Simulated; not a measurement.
## Co_Al (−2) in a 80-atom cell of Al2O3 (R-3c)

One charge state (−2) of a substitutional impurity in Al2O3 (R-3c), run in a cell of 80 host atoms with 1 Al taken out and 1 Co put in.

Method: plane-wave PAW DFT, PBEsol; relaxation and single points of a defect supercell at fixed charge in a uniform background.

In doubt: warnings of the run leave room for a lower electronic state, so energies may not be the lowest and differences between runs may mislead.

### 1. Starting point

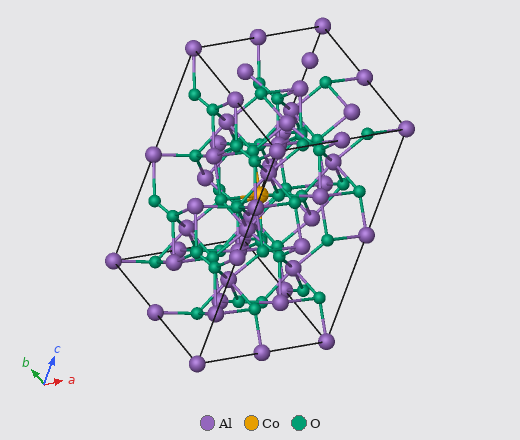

Start, viewed from a free direction; aluminium purple, cobalt orange, oxygen teal. Bonds to atoms that aren't drawn are left out. Some periodic images of atoms are drawn too.

The cell holds 80 atoms: 31 Al, 1 Co and 48 O. Cell: a = 10.278 Å, b = 10.278 Å, c = 10.278 Å, α = 55.3°, β = 55.3°, γ = 55.3°. It derives from Al2O3 (space group R-3c). Nearest the centre at fractional (0.426, 0.426, 0.426): Co2 at 0.00 Å, O49 at 1.86 Å, O20 at 1.86 Å, O26 at 1.86 Å, O47 at 1.97 Å, O25 at 1.97 Å, O18 at 1.97 Å, Al1 at 2.66 Å. The cell carries charge −2.

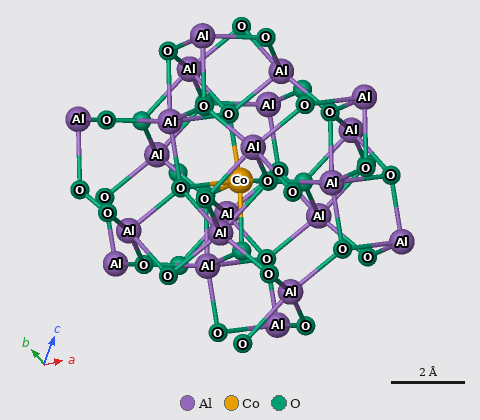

The atoms within 5 Å of the centre.

Screening for the image-charge correction: ε∞ = (3.29, 3.29, 3.26), ε0 = (9.66, 9.66, 11.75), from a response run on this crystal (DFPT, PBEsol) at that run's own cell.

The cell's shortest repeat is 9.5 Å.

### 2. Geometry, PBEsol

Each atom starts 0.05 Å or so off its site in a random direction: a symmetric start keeps its symmetry, and would miss off-centre moves and Jahn–Teller distortions. Forces are taken at one point at (¼, ¼, ¼). The cell holds 2 electrons more than the neutral one, with a uniform background that keeps it neutral on the whole.

A first try with fixed occupations did not converge (100 cycles in all, 49 s). This run has a Fermi–Dirac width of 0.01 eV.

Input file qm2.relax_smeared/input.yaml:

```yaml
crystal:
  lattice:
    - [4.77330533, 2.75586912, 8.67524507]
    - [-4.77330533, 2.75586912, 8.67524507]
    - [0.0, -5.51173823, 8.67524507]
  atoms:
    - { symbol: Al, position: [0.3239766, 0.3239766, 0.3239766] }
    - { symbol: Co, position: [0.4260234, 0.4260234, 0.4260234] }
    - { symbol: Al, position: [0.0739766, 0.0739766, 0.0739766] }
    - { symbol: Al, position: [0.1760234, 0.1760234, 0.1760234] }
    - { symbol: O, position: [0.22208415, 0.02791585, 0.375] }
    - { symbol: O, position: [0.47208415, 0.125, 0.27791585] }
    - { symbol: O, position: [0.02791585, 0.375, 0.22208415] }
    - { symbol: O, position: [0.375, 0.22208415, 0.02791585] }
    - { symbol: O, position: [0.125, 0.27791585, 0.47208415] }
    - { symbol: O, position: [0.27791585, 0.47208415, 0.125] }
    - { symbol: Al, position: [0.3239766, 0.3239766, 0.8239766] }
    - { symbol: Al, position: [0.4260234, 0.4260234, 0.9260234] }
    - { symbol: Al, position: [0.0739766, 0.0739766, 0.5739766] }
    - { symbol: Al, position: [0.1760234, 0.1760234, 0.6760234] }
    - { symbol: O, position: [0.22208415, 0.02791585, 0.875] }
    - { symbol: O, position: [0.47208415, 0.125, 0.77791585] }
    - { symbol: O, position: [0.02791585, 0.375, 0.72208415] }
    - { symbol: O, position: [0.375, 0.22208415, 0.52791585] }
    - { symbol: O, position: [0.125, 0.27791585, 0.97208415] }
    - { symbol: O, position: [0.27791585, 0.47208415, 0.625] }
    - { symbol: Al, position: [0.3239766, 0.8239766, 0.3239766] }
    - { symbol: Al, position: [0.4260234, 0.9260234, 0.4260234] }
    - { symbol: Al, position: [0.0739766, 0.5739766, 0.0739766] }
    - { symbol: Al, position: [0.1760234, 0.6760234, 0.1760234] }
    - { symbol: O, position: [0.22208415, 0.52791585, 0.375] }
    - { symbol: O, position: [0.47208415, 0.625, 0.27791585] }
    - { symbol: O, position: [0.02791585, 0.875, 0.22208415] }
    - { symbol: O, position: [0.375, 0.72208415, 0.02791585] }
    - { symbol: O, position: [0.125, 0.77791585, 0.47208415] }
    - { symbol: O, position: [0.27791585, 0.97208415, 0.125] }
    - { symbol: Al, position: [0.3239766, 0.8239766, 0.8239766] }
    - { symbol: Al, position: [0.4260234, 0.9260234, 0.9260234] }
    - { symbol: Al, position: [0.0739766, 0.5739766, 0.5739766] }
    - { symbol: Al, position: [0.1760234, 0.6760234, 0.6760234] }
    - { symbol: O, position: [0.22208415, 0.52791585, 0.875] }
    - { symbol: O, position: [0.47208415, 0.625, 0.77791585] }
    - { symbol: O, position: [0.02791585, 0.875, 0.72208415] }
    - { symbol: O, position: [0.375, 0.72208415, 0.52791585] }
    - { symbol: O, position: [0.125, 0.77791585, 0.97208415] }
    - { symbol: O, position: [0.27791585, 0.97208415, 0.625] }
    - { symbol: Al, position: [0.8239766, 0.3239766, 0.3239766] }
    - { symbol: Al, position: [0.9260234, 0.4260234, 0.4260234] }
    - { symbol: Al, position: [0.5739766, 0.0739766, 0.0739766] }
    - { symbol: Al, position: [0.6760234, 0.1760234, 0.1760234] }
    - { symbol: O, position: [0.72208415, 0.02791585, 0.375] }
    - { symbol: O, position: [0.97208415, 0.125, 0.27791585] }
    - { symbol: O, position: [0.52791585, 0.375, 0.22208415] }
    - { symbol: O, position: [0.875, 0.22208415, 0.02791585] }
    - { symbol: O, position: [0.625, 0.27791585, 0.47208415] }
    - { symbol: O, position: [0.77791585, 0.47208415, 0.125] }
    - { symbol: Al, position: [0.8239766, 0.3239766, 0.8239766] }
    - { symbol: Al, position: [0.9260234, 0.4260234, 0.9260234] }
    - { symbol: Al, position: [0.5739766, 0.0739766, 0.5739766] }
    - { symbol: Al, position: [0.6760234, 0.1760234, 0.6760234] }
    - { symbol: O, position: [0.72208415, 0.02791585, 0.875] }
    - { symbol: O, position: [0.97208415, 0.125, 0.77791585] }
    - { symbol: O, position: [0.52791585, 0.375, 0.72208415] }
    - { symbol: O, position: [0.875, 0.22208415, 0.52791585] }
    - { symbol: O, position: [0.625, 0.27791585, 0.97208415] }
    - { symbol: O, position: [0.77791585, 0.47208415, 0.625] }
    - { symbol: Al, position: [0.8239766, 0.8239766, 0.3239766] }
    - { symbol: Al, position: [0.9260234, 0.9260234, 0.4260234] }
    - { symbol: Al, position: [0.5739766, 0.5739766, 0.0739766] }
    - { symbol: Al, position: [0.6760234, 0.6760234, 0.1760234] }
    - { symbol: O, position: [0.72208415, 0.52791585, 0.375] }
    - { symbol: O, position: [0.97208415, 0.625, 0.27791585] }
    - { symbol: O, position: [0.52791585, 0.875, 0.22208415] }
    - { symbol: O, position: [0.875, 0.72208415, 0.02791585] }
    - { symbol: O, position: [0.625, 0.77791585, 0.47208415] }
    - { symbol: O, position: [0.77791585, 0.97208415, 0.125] }
    - { symbol: Al, position: [0.8239766, 0.8239766, 0.8239766] }
    - { symbol: Al, position: [0.9260234, 0.9260234, 0.9260234] }
    - { symbol: Al, position: [0.5739766, 0.5739766, 0.5739766] }
    - { symbol: Al, position: [0.6760234, 0.6760234, 0.6760234] }
    - { symbol: O, position: [0.72208415, 0.52791585, 0.875] }
    - { symbol: O, position: [0.97208415, 0.625, 0.77791585] }
    - { symbol: O, position: [0.52791585, 0.875, 0.72208415] }
    - { symbol: O, position: [0.875, 0.72208415, 0.52791585] }
    - { symbol: O, position: [0.625, 0.77791585, 0.97208415] }
    - { symbol: O, position: [0.77791585, 0.97208415, 0.625] }
  host:
    repeats: [2, 2, 2]
    atoms:
      - { symbol: Al, position: [0.6479532, 0.6479532, 0.6479532] }
      - { symbol: Al, position: [0.8520468, 0.8520468, 0.8520468] }
      # ... 8 more atoms of the perfect host
total_charge: -2
basis:
  ecutwfc: 420
  xc_grid: 2
hamiltonian:
  xc: pbesol
  pseudopotentials: { kind: paw, paw: { folder: soft_1 }, xc_functional: pbe }
kpoints:
  mp_grid: { grid: [1, 1, 1], shift: [0.25, 0.25, 0.25] }
scf:
  occupations: { method: fermi_dirac, width: 0.01 }
  max_iter: 100
output:
  forces: true
  charged_corrections:
    epsilon: [3.29, 3.29, 3.26]
    static_epsilon: [9.66, 9.66, 11.75]
    defect_position: [0.426023, 0.426023, 0.426023]
relax:
  f_tol: 0.02
  max_steps: 80
  random_displacement: { amplitude: 0.05, seed: 4284 }
checkpoint:
  write: "../qm2.relax_smeared.run"
  compress: false
  write_wavefunctions: true
  write_every: 100000
```

Launch:

```
$ dft run input.yaml --threads 4 --pin off --max-ram 15073MiB --backend cpu --events-out ev --progress --plain --runs-dir out
```

Numbers of over 12 decimals in the logs are rounded to 6 here.

The program printed:

```text
[... repeated set-up lines and file paths are left out, and long positions are rounded to six places ...]
Engine: dft, aarch64-unknown-linux-gnu
Pseudopotentials: kind: paw
Pseudopotential: Al, paw, valence charge 3, recommended cutoff 420 eV (normal), soft_1/Al.paw
Pseudopotential: Co, paw, valence charge 17, recommended cutoff 420 eV (normal), soft_1/Co.paw
Pseudopotential: O, paw, valence charge 6, recommended cutoff 420 eV (normal), soft_1/O.paw
Functional definition: PBEsol
  exchange = pbesol_x
  correlation = pbesol_c
Crystal: 80 atoms, lattice volume = 684.717 Å³
Basis set: ecut = 420 eV, 13355 PW (Γ), exchange–correlation on 144×144×144 points (8 copies of the dense FFT grid, shifted against one another)
Bands: 280, of which v1, the nominal top of the filled ones, is band 200 counted from 1 (199 counted from 0)
Symmetry: 1 space group operations
k-points: 1
Non-local potential: Al, projectors of the file, l = 0: 2, l = 1: 2, l = 2: 1
Non-local potential: Co, projectors of the file, l = 0: 3, l = 1: 2, l = 2: 3, l = 3: 1
Non-local potential: O, projectors of the file, l = 0: 2, l = 1: 2, l = 2: 1
PAW form: soft (Blöchl's): semilocal exchange-correlation on the pseudo side does not see the compensation charge
PAW frozen core: Al, regenerated for the run's functional, and the local potential with it (the file was generated under x = pbe(κ = 0.804, μ = 0.219515), c = pbe(β = 0.066725))
PAW frozen core: Co, regenerated for the run's functional, and the local potential with it (the file was generated under x = pbe(κ = 0.804, μ = 0.219515), c = pbe(β = 0.066725))
PAW frozen core: O, regenerated for the run's functional, and the local potential with it (the file was generated under x = pbe(κ = 0.804, μ = 0.219515), c = pbe(β = 0.066725))
PAW one-centre angular grid: Al, 110 points (default); XC on 64 Gauss nodes
PAW one-centre angular grid: Co, 590 points (default); XC on 64 Gauss nodes
PAW one-centre angular grid: O, 110 points (default); XC on 64 Gauss nodes
Initial density: superposition of atomic densities (chi_scale 0.1, normalization cell, long waves kept (reshape's long-wave potential 0.50 eV rms))
Initial wavefunctions: pseudopotential atomic-orbital guess
Functional: x = pbesol(κ = 0.804, μ = 0.123457), c = pbesol(β = 0.046)
SCF iter   1: F=—  HF=-48416.180699 eV  |F-HF|=—  |Δ(HF+E_count)|=         —  Δρ=1.85e-1  dr2=2.66e2  ethr=3.10e-3  ⟨swp⟩=7.0  Hψ=1293  notcnv=0  defer=26
preconditioner: auto → Resta (q_TF=auto, 2.494 Å⁻¹)  ε∞=3.4  [insulator: Δε(μ)=0.044 eV  Ē_g=18.011 eV  σ=0.010 eV  W_gap=0.80  n_scr=174 (ndim 8)  ℏωp=28.1 eV  f_vac=0.000  D(μ)=36.96/eV (n_scr^D=338)  ε∞_Penn≈3.4]
SCF iter   2: F=—  HF=-48415.075777 eV  |F-HF|=—  |Δ(HF+E_count)|=    1.10e0  Δρ=3.00e-1  dr2=6.32e2  ethr=3.10e-3  ⟨swp⟩=6.0  Hψ=764  notcnv=0  defer=70  recentre
SCF iter   3: F=—  HF=-48381.837038 eV  |F-HF|=—  |Δ(HF+E_count)|=    3.32e1  Δρ=9.45e-2  dr2=7.69e1  ethr=3.10e-3  ⟨swp⟩=3.0  Hψ=751  notcnv=0  defer=65
SCF iter   4: F=—  HF=-48368.479251 eV  |F-HF|=—  |Δ(HF+E_count)|=    1.34e1  Δρ=4.09e-2  dr2=1.19e1  ethr=3.10e-3  ⟨swp⟩=3.0  Hψ=530  notcnv=0  defer=75
SCF iter   5: F=—  HF=-48366.525976 eV  |F-HF|=—  |Δ(HF+E_count)|=    1.95e0  Δρ=5.60e-2  dr2=1.67e1  ethr=2.97e-3  ⟨swp⟩=2.0  Hψ=324  notcnv=0  defer=76
SCF iter   6: F=—  HF=-48367.267594 eV  |F-HF|=—  |Δ(HF+E_count)|=   7.42e-1  Δρ=4.13e-2  dr2=1.21e1  ethr=2.97e-3  ⟨swp⟩=2.0  Hψ=532  notcnv=0  defer=70
SCF iter   7: F=—  HF=-48366.792696 eV  |F-HF|=—  |Δ(HF+E_count)|=   4.75e-1  Δρ=3.94e-2  dr2=9.19e0  ethr=2.97e-3  ⟨swp⟩=1.0  Hψ=322  notcnv=0  defer=70
SCF iter   8: F=—  HF=-48366.071687 eV  |F-HF|=—  |Δ(HF+E_count)|=   7.21e-1  Δρ=2.69e-2  dr2=5.82e0  ethr=2.30e-3  ⟨swp⟩=2.0  Hψ=323  notcnv=0  defer=70
SCF iter   9: F=—  HF=-48367.594282 eV  |F-HF|=—  |Δ(HF+E_count)|=    1.52e0  Δρ=5.36e-2  dr2=2.16e1  ethr=1.46e-3  ⟨swp⟩=3.0  Hψ=333  notcnv=0  defer=74  recentre
SCF iter  10: F=—  HF=-48366.342733 eV  |F-HF|=—  |Δ(HF+E_count)|=    1.25e0  Δρ=4.13e-2  dr2=1.38e1  ethr=1.46e-3  ⟨swp⟩=2.0  Hψ=327  notcnv=0  defer=74
SCF iter  11: F=—  HF=-48365.979356 eV  |F-HF|=—  |Δ(HF+E_count)|=   3.63e-1  Δρ=3.07e-2  dr2=4.40e0  ethr=1.46e-3  ⟨swp⟩=2.0  Hψ=323  notcnv=0  defer=73
SCF iter  12: F=—  HF=-48365.885161 eV  |F-HF|=—  |Δ(HF+E_count)|=   9.42e-2  Δρ=2.86e-2  dr2=4.02e0  ethr=1.10e-3  ⟨swp⟩=2.0  Hψ=207  notcnv=0  defer=73
SCF iter  13: F=—  HF=-48365.810188 eV  |F-HF|=—  |Δ(HF+E_count)|=   7.50e-2  Δρ=2.16e-2  dr2=2.34e0  ethr=1.01e-3  ⟨swp⟩=1.0  Hψ=206  notcnv=0  defer=74
SCF iter  14: F=—  HF=-48365.895458 eV  |F-HF|=—  |Δ(HF+E_count)|=   8.53e-2  Δρ=3.19e-2  dr2=5.37e0  ethr=5.86e-4  ⟨swp⟩=1.0  Hψ=206  notcnv=0  defer=74  recentre
SCF iter  15: F=—  HF=-48365.991863 eV  |F-HF|=—  |Δ(HF+E_count)|=   9.64e-2  Δρ=3.74e-2  dr2=1.16e1  ethr=5.86e-4  ⟨swp⟩=1.0  Hψ=322  notcnv=0  defer=74
SCF iter  16: F=—  HF=-48365.790027 eV  |F-HF|=—  |Δ(HF+E_count)|=   2.02e-1  Δρ=7.53e-3  dr2=2.93e-1  ethr=5.86e-4  ⟨swp⟩=2.0  Hψ=207  notcnv=0  defer=74
SCF iter  17: F=—  HF=-48365.802552 eV  |F-HF|=—  |Δ(HF+E_count)|=   1.25e-2  Δρ=1.96e-2  dr2=2.08e0  ethr=7.31e-5  ⟨swp⟩=1.0  Hψ=322  notcnv=0  defer=74  recentre
[...]
SCF iter  29: F=—  HF=-48365.786386 eV  |F-HF|=—  |Δ(HF+E_count)|=   2.75e-7  Δρ=7.19e-5  dr2=1.02e-5  ethr=2.50e-9  ⟨swp⟩=3.0  Hψ=489  notcnv=0
SCF iter  30: F=-48365.786386 eV  HF=-48365.786386 eV  |F-HF|=3.97e-7  |Δ(HF+E_count)|=   3.06e-7  Δρ=1.25e-5  dr2=3.17e-7  ethr=2.50e-9  ⟨swp⟩=2.0  Hψ=485  notcnv=0
SCF 1 converged in 30 iterations: F = -48365.786386 eV  dr2 = 3.17e-7
  greatest PAW one-centre occupation: 1.002 electrons in one spin orbital (limit 2), on the Co atom at site 1 (counted from 0), in its partial waves of l = 1
relax step   1: F+E_penalty+E_count = -48365.78638550 eV  Δ(F+E_penalty+E_count) = +0.000e0 eV  max|allowed force component| = 3.474e0 eV/Å  Δτ_max = 0.0000 Å  (30 SCF iters, dr2 threshold 1.00e-5 eV, accepted)
[...]
relax step   2: F+E_penalty+E_count = -48367.87559751 eV  Δ(F+E_penalty+E_count) = -2.089e0 eV  max|allowed force component| = 2.432e0 eV/Å  Δτ_max = 0.0608 Å  (37 SCF iters, dr2 threshold 1.00e-4 eV, accepted)
relax step   3: F+E_penalty+E_count = -48369.45095874 eV  Δ(F+E_penalty+E_count) = -1.575e0 eV  max|allowed force component| = 8.408e-1 eV/Å  Δτ_max = 0.2000 Å  (17 SCF iters, dr2 threshold 1.00e-4 eV, accepted)
relax step   4: F+E_penalty+E_count = -48369.68218280 eV  Δ(F+E_penalty+E_count) = -2.312e-1 eV  max|allowed force component| = 4.695e-1 eV/Å  Δτ_max = 0.2000 Å  (19 SCF iters, dr2 threshold 8.45e-5 eV, accepted)
relax step   5: F+E_penalty+E_count = -48369.68033161 eV  Δ(F+E_penalty+E_count) = +1.851e-3 eV  max|allowed force component| = 8.465e-1 eV/Å  Δτ_max = 0.2000 Å  (18 SCF iters, dr2 threshold 2.63e-5 eV, rejected (line search))
relax step   6: F+E_penalty+E_count = -48369.77024899 eV  Δ(F+E_penalty+E_count) = -8.807e-2 eV  max|allowed force component| = 8.025e-2 eV/Å  Δτ_max = 0.0962 Å  (18 SCF iters, accepted)
relax step   7: F+E_penalty+E_count = -48369.77707885 eV  Δ(F+E_penalty+E_count) = -6.830e-3 eV  max|allowed force component| = 2.323e-2 eV/Å  Δτ_max = 0.0318 Å  (19 SCF iters, dr2 threshold 4.03e-7 eV, accepted)
[...]
relax step   8: F+E_penalty+E_count = -48369.77721980 eV  Δ(F+E_penalty+E_count) = -1.410e-4 eV  max|allowed force component| = 4.605e-3 eV/Å  Δτ_max = 0.0013 Å  (10 SCF iters, accepted)
NSCF: frozen V_eff on 1 k-points
the band table was solved once a step of the walk had ended and its energy, with any forces and stress, was formed, with the checks that follow a solve (1313 applications of the Hamiltonian). They found nothing against the state; [...]
SCF converged after 10 iterations
Free energy (F): -48369.777220 eV
Harris-Foulkes:  -48369.777220 eV  (|F-HF|=4.24e-8)
Internal energy: -48369.749621 eV  (E = F + TS)
E sigma→0 (E₀):  -48369.763420 eV
Entropy (-TS):   -0.027599 eV (-0.345 meV/atom)
Fermi energy:    13.593346 eV
--- Per-component energies (eV) ---
  E_band       = 165.402697
  E_kinetic    = 9400.731537
  E_local      = -20253.978259  (includes V_loc(G=0)·N_el)
  E_nonlocal   = 3283.323246
  E_hartree    = 8036.234419
  E_xc         = -4750.904614
  E_vxc        = -5524.848671  (∫ρ·V_xc dr)
  E_paw        = -23283.296945  (= ΣΔE_a)
  E_vpaw       = -2812.326718  (= ΣTr[D̂ρ^β])
  E_aug_tail   = 0.038095  (compensation charges beyond the density's cutoff)
  E_ewald      = -20804.372650
  E_core_change = 2.475550  (= ΣΔE_core)
  E_smearing   = -0.027599  (= −TS)
  E_closure    = 0.000000  (closes the sum)
  E_deformation_potential = -37.293902  (in the stress; not in F)
  Σ components = -48369.777220   (vs F -48369.777220, Δ=0.00e0)
--- Forces (eV/Å), atoms counted from 1 ---
  atom   1  Al    -0.00046777    -0.00017888     0.00460385
  atom   2  Co     0.00005169    -0.00022598     0.00026380
  [... 15 atoms left out ...]
  atom  18  O      0.00083075    -0.00129480    -0.00043520
  [... 1 atom left out ...]
  atom  20  O     -0.00116233    -0.00063285     0.00021969
  [... 4 atoms left out ...]
  atom  25  O     -0.00119906    -0.00023333    -0.00038948
  atom  26  O      0.00028026     0.00190228     0.00073669
  [... 20 atoms left out ...]
  atom  47  O      0.00069971     0.00132505    -0.00040819
  [... 1 atom left out ...]
  atom  49  O      0.00136851    -0.00082988     0.00031815
  [... 3 atoms left out ...]
  atom  53  Al    -0.00175968     0.00203064    -0.00053798
  [... 9 atoms left out ...]
  atom  63  Al    -0.00078512    -0.00197381    -0.00060153
  [... 17 atoms left out ...]
  max |Σ_I F_I| component: 1.16e-4 eV/Å
--- Charged-cell corrections in eV (Makov–Payne, q = -2.000 e, ε = [9.660, 9.660, 11.750]) ---
  F (periodic)     = -48369.777220  (uncorrected; the corrections below are reported, never added to it)
  E_corr1          = +0.915199  (monopole, q²α_M/2ε̄L, of the cell on which ε is isotropic)
  F Makov-Payne    = -48368.862021  (F + E_corr1; no measured alignment; for a localised charge, not one spread in a band: unchecked)
  no potential alignment in this run, which stands beside a crystal: run the host's input off dft write-host-input, and read the two finished runs by dft place-levels (neither reads a slab, a wire or a sheet, whose cell leaves a vacuum)
--- Band table (eV) ---
  k-point 0: bands = ["-80.4788", "-44.0426", "-44.0424", "-43.9756", [... 272 left out ...] "20.5438", "20.7008", "20.7185", "20.7669"]
--- Relaxed structure (8 steps of the walk, 7 accepted, 0 SCFs on fresh bases) ---
  F+E_penalty+E_count = -48369.77721980 eV   max|allowed force component| = 4.605e-3 eV/Å
  atoms:
    - { symbol: Al, position: [0.328741, 0.328111, 0.329550] }
    - { symbol: Co, position: [0.428384, 0.427764, 0.429197] }
    [... 15 atoms left out ...]
    - { symbol: O, position: [0.371829, 0.205476, 0.533816] }
    [... 1 atom left out ...]
    - { symbol: O, position: [0.260711, 0.476076, 0.644318] }
    [... 4 atoms left out ...]
    - { symbol: O, position: [0.206105, 0.532381, 0.372640] }
    - { symbol: O, position: [0.476697, 0.642879, 0.261525] }
    [... 20 atoms left out ...]
    - { symbol: O, position: [0.533005, 0.371201, 0.206914] }
    [... 1 atom left out ...]
    - { symbol: O, position: [0.643498, 0.260094, 0.477514] }
    [... 3 atoms left out ...]
    - { symbol: Al, position: [0.569245, 0.084243, 0.570016] }
    [... 9 atoms left out ...]
    - { symbol: Al, position: [0.569197, 0.568618, 0.085686] }
    [... 17 atoms left out ...]
```

It took 3.2 min on 4 threads of Arm Neoverse V1, shared host; peak memory 1.6 GiB; 12 min of CPU time.

[end of part 1 of 2]

[Logs are printed without paths, hosts, clocks, repeated set-up lines and the standing remarks that a program may print on its own settings, such as how far it seeks lower states.]

[Hosts, paths, dates, database ids (printed as entryN), source tags and the programs' standing remarks are cut or masked in the printed files.]

[A defect's name tells the site on which it was built; relaxed atoms can leave that site.]

[For some hosts the program warned that the k-mesh of the response run may be too coarse for force constants and the static dielectric constant; such warnings are not shown here.]
